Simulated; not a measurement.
# LiMnO2: which magnetic order is lowest, part 2 of 2

Wanted: the moments of LiMnO2 and the energy of each order that was tried.

Plane-wave spin-polarised DFT; first run at PBEsol with U = 4 eV on Mn d; each input names its own settings.

So far, largest site moment (μB): step 2 (order 1, typed as ferro +) 3.68; step 3 (start 2: antiferro q=(0,1/2,1/2) +−) 3.59.

**4. Start 3: antiferro q=(0,0,1/2) +− (continued)**

Level of this step: PBEsol with U = 4 eV on Mn d; plane-wave spin-polarised DFT, collinear, PAW, self-consistent single point; PAW set soft_1.

Site moment by atom:

| atom | site moment (μB) |
| --- | --- |
| Li1 | 0.00 |
| Li2 | 0.00 |
| Mn3 | 3.58 |
| Mn4 | -3.58 |
| O5 | 0.07 |
| O6 | -0.07 |
| O7 | -0.07 |
| O8 | 0.07 |

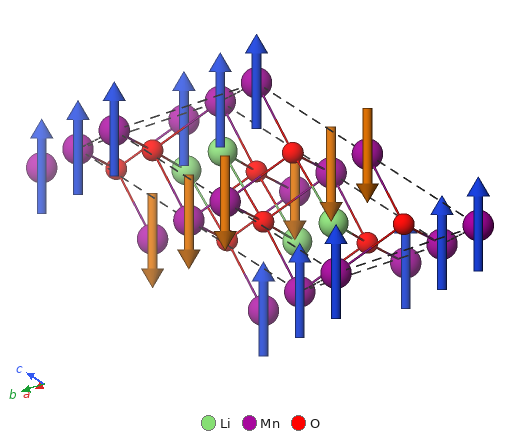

Site moment as arrows, the longest 3.58 μB. Up and down stand for the sign. Arrows give size and sign along the axis of quantisation, drawn up and down the page. The two directions have two colours. Bonds to atoms that aren't drawn are left out. 2×1×1 cells are drawn. Some periodic images of atoms are drawn too.

The program warns that the typed orbital occupations were not kept in this run.

The run ends antiferromagnetic, with moments up to 3.58 μB, 5.00 meV an atom above the first run in free energy.

**5. Start 4: antiferro q=(1/2,1/2,1/2) +−**

To compare like with like, the orbital state of the lowest run so far is carried over.

The cell is doubled to 8 atoms to hold this order.

This run holds the same structure in another cell (a 5.186 → 10.372 Å, b 5.186 → 9.921 Å, c 10.372 → 9.921 Å, α 33.9 → 17.5°, β 33.9 → 16.9°, γ 33.9 → 16.9°).

File input.yaml:

```yaml
crystal:
  lattice:
    - [3.0222345404, 1.7448879254, 9.7667694254]
    - [0.0, 1.7448879254, 9.7667694254]
    - [1.5111172702, -0.8724439627, 9.7667694254]
  atoms:
    - { symbol: Li, position: [0.75, 0.5, 0.5] }
    - { symbol: Li, position: [0.25, 0.5, 0.5] }
    - { symbol: Mn, position: [0.0, 0.0, 0.0], spin: 4.5 }
    - { symbol: Mn, position: [0.5, 0.0, 0.0], spin: -4.5 }
    - { symbol: O, position: [0.87121, 0.25758, 0.25758] }
    - { symbol: O, position: [0.37121, 0.25758, 0.25758] }
    - { symbol: O, position: [0.62879, 0.74242, 0.74242] }
    - { symbol: O, position: [0.12879, 0.74242, 0.74242] }
magnetization:
  spin_polarized: true
kpoints:
  mp_grid: { grid: [5, 10, 10] }
hamiltonian:
  xc: pbesol
  hubbard:
    occupation_matrices:
      a1_more:
        matrix:
          - [0.9974, 0.0, 0.0, 0.0, 0.0]
          - [0.0, 0.8796, 0.0, 0.0, 0.086]
          - [0.0, 0.0, 0.8796, 0.086, 0.0]
          - [0.0, 0.0, 0.086, 0.9325, 0.0]
          - [0.0, 0.086, 0.0, 0.0, 0.9325]
      a1_less:
        matrix:
          - [0.0531, 0.0, 0.0, 0.0, 0.0]
          - [0.0, 0.1252, 0.0, 0.0, -0.0574]
          - [0.0, 0.0, 0.1252, -0.0574, 0.0]
          - [0.0, 0.0, -0.0574, 0.1023, 0.0]
          - [0.0, -0.0574, 0.0, 0.0, 0.1023]
    sites:
      - { site: 2, l: d, u_eff: 4.0, starting_ns: [{ spin: up, occupation_matrix: a1_more }, { spin: down, occupation_matrix: a1_less }] }
      - { site: 3, l: d, u_eff: 4.0, starting_ns: [{ spin: up, occupation_matrix: a1_less }, { spin: down, occupation_matrix: a1_more }] }
    projectors: ortho-atomic
  pseudopotentials: { kind: paw, paw: { folder: soft_1 }, xc_functional: pbe }
scf:
  occupations: { method: fermi_dirac, width: 0.05 }
  lower_state_search: "off"
checkpoint:
  write: ground.run
  compress: false
  write_wavefunctions: false
  write_every: 100000
```

Started as:

```console
$ dft run input.yaml --threads 4 --pin off --max-ram 8192MiB --backend cpu --events-out ev --progress --plain --runs-dir out
```

Numbers of over 12 decimals in the logs are rounded to 6 here.

The program printed:

```text
[...]
Crystal: 8 atoms, lattice volume = 77.257 Å³
Basis set: ecut = 420 eV, 1467 PW (Γ), FFT grids on a1−a3, a2−a3, a3
Bands: 43, of which v1, the nominal top of the filled ones, is band 30 counted from 1 (29 counted from 0)
Symmetry: 12 space group operations
[...]
k-points: 58 of 500
[...]
Starting moments: Σ|m| = 9 μB on 2 of 8 sites
[...]
Free energy (F): -10387.186212 eV
[...]
Internal energy: -10387.140908 eV  (E = F + TS)
E sigma→0 (E₀):  -10387.163560 eV
Entropy (-TS):   -0.045304 eV (-5.663 meV/atom)
Fermi energy:    8.815121 eV
[...]
--- Specified on-site occupations, and those of the state reported ---
  electrons in the specified blocks: 10.2594 specified, 10.2562 found
[...]
Occupation matrices written to <dir>
[key lines of the parts left out:]
SCF converged after 14 iterations
Magnetization: 0.0000 μB (30.0000 up, 30.0000 down)
```

Run time: 2.9 s. Hardware: 4 threads of Intel Xeon Platinum 8375C at 2.90GHz (Ice Lake), shared host; peak memory 0.65 GiB; 11 s of CPU time.

The run ends antiferromagnetic, with moments up to 3.67 μB, 8.48 meV an atom above the first run in free energy.

**6. The states side by side**

Lowest of the starts tried; no proof of the ground state. Ranking, by row:

| typed order | final state | order kept | energy over the lowest (meV an atom) | energy (meV a magnetic atom) | largest moment (μB) | net moment (μB a cell) | atoms |
| --- | --- | --- | --- | --- | --- | --- | --- |
| ferro + | ferromagnetic | yes | 0 | 0 | 3.677 | 4 | 4 |
| antiferro q=(0,1/2,1/2) +- | antiferromagnetic | yes | 4.14 | 16.56 | 3.59 | 0 | 8 |
| antiferro q=(0,0,1/2) +- | antiferromagnetic | yes | 5.001 | 20.01 | 3.585 | 0 | 8 |
| antiferro q=(1/2,1/2,1/2) +- | antiferromagnetic | yes | 8.478 | 33.91 | 3.669 | 0 | 8 |

**7. Against a Heisenberg model**

Couplings from a run on the lowest state (constrained moments), the nearest shells, then any above a tenth of the largest J:

| pair | distance (Å) | mean J (meV) | range within the shell (meV) |
| --- | --- | --- | --- |
| Mn–Mn | 3.02 | 2.95 | 0 |
| Mn–Mn | 5.19 | 0.166 | 0 |
| Mn–Mn | 5.23 | 0.498 | 0 |
| Mn–Mn | 6.00 | 0.967 | 0 |
| Mn–Mn | 6.04 | 3.49 | 0 |
| Mn–Mn | 6.72 | 0.388 | 0 |
| Mn–Mn | 7.96 | 0.0354 | 0 |
| Mn–Mn | 8.00 | 0.00103 | 0 |

With E = −Σ J e·e over ordered pairs, summed pair by pair out to 11.62 Å, the orders cost (meV a magnetic atom):

| typed order | self-consistent | from the couplings |
| --- | --- | --- |
| ferro + | 0.0 | 0.0 |
| antiferro q=(0,1/2,1/2) +- | 16.6 | 35.7 |
| antiferro q=(0,0,1/2) +- | 20.0 | 45.8 |
| antiferro q=(1/2,1/2,1/2) +- | 33.9 | 26.2 |

**8. What came out**

```yaml
lowest_state_found: ferromagnetic (typed ferro +)
largest_site_moment_in_that_state: 3.68 μB
net_moment_a_cell_in_that_state: 4 μB
next_state: antiferromagnetic, 16.6 meV a magnetic atom higher
```

Of the runs that finished, the ferromagnetic state from the start «ferro +» lies lowest, with moments up to 3.68 μB, 17 meV a magnetic atom below the next, an antiferromagnetic state. The moments on Mn change by no more than 3 % between the orders, so they keep their size. Some runs did not keep the orbital occupations they were started from; how far that moves their energies was not tested. The couplings rank the orders otherwise than the self-consistent runs; why was not tested.

Caveats: Only free energies at a smearing of 0.05 eV are compared; with states at the Fermi level the differences shift at zero width. Only 4 distinct collinear end states were compared; further patterns, canted and longer-period orders are not in the ranking. The cell is a computed entry of a database, at its computed volume; whether it is the phase that this substance takes at low temperature was not checked, so the results belong to this structure alone. This state has no gap, for one spin at least. Whether the real crystal is a metal was not checked: correlation or a distortion that this level or cell lacks can open a gap in such compounds, and a U can create order in a metal.

[Logs and program files are shortened in this print: banners, set-up blocks, solver, clock and traceback lines can be left out without a mark of their own.]

[Logs are printed without paths, hosts, clocks, repeated set-up lines and the standing remarks that a program may print on its own settings, such as how far it seeks lower states.]

[Hosts, paths, dates, database ids (printed as entryN), source tags and the programs' standing remarks are cut or masked in the printed files.]

[Where a cell is said to come from a database of computed structures, the database is the Materials Project.]
